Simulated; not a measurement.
# Which phonons of LaIrSi₃ the electrons damp

LaIrSi₃, tetragonal, space group I4mm (No. 107), with a = 4.255 Å and c = 9.812 Å. Computed with PBEsol: phonons by linear response on 4 × 4 × 4 wavevectors and couplings interpolated to a 20 × 20 × 20 mesh, at the computed lattice constants. The area of each dot shows the half width of that phonon.

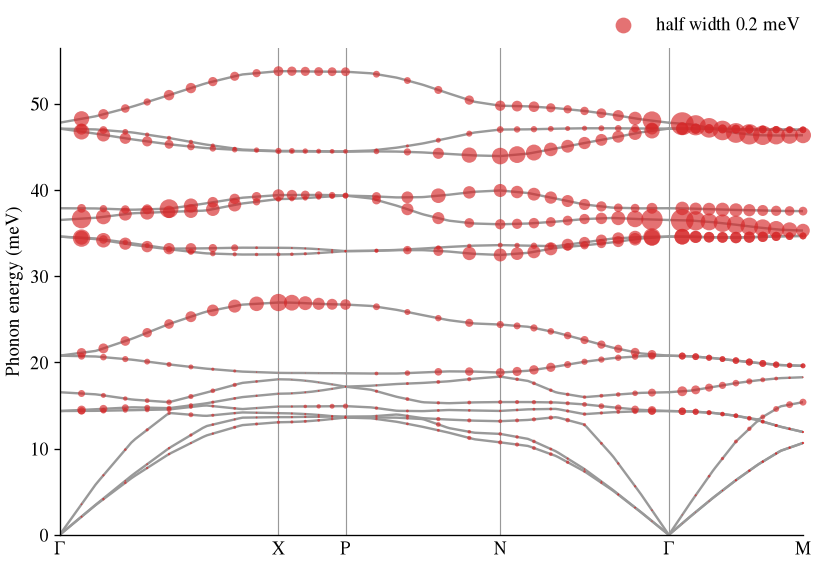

Phonons decay into electron–hole pairs, which gives them a width. The largest half width on these lines is 0.42 meV, for a phonon of 47.7 meV between Γ and M, about 10 % of the way from Γ. Dots stand at the 39 wavevectors for which widths are at hand; bare stretches of the lines say nothing on damping. Summed over the whole zone the coupling constant is λ = 0.37. Halving the mesh of the coupling within this run changes λ by 10 %, so it is settled no better than that.

Spin–orbit coupling is left out; with Ir in the crystal it can change these values noticeably.

Run time: 4.3 min on 1 × NVIDIA GB200 with 16 threads of Arm Neoverse V2, shared host (DFPT phonons and electron-phonon coupling, PBEsol, LaSi3Ir, 5 atoms, k-mesh 12×12×12, cutoff 420 eV, q-mesh 4×4×4, dense mesh 20×20×20).
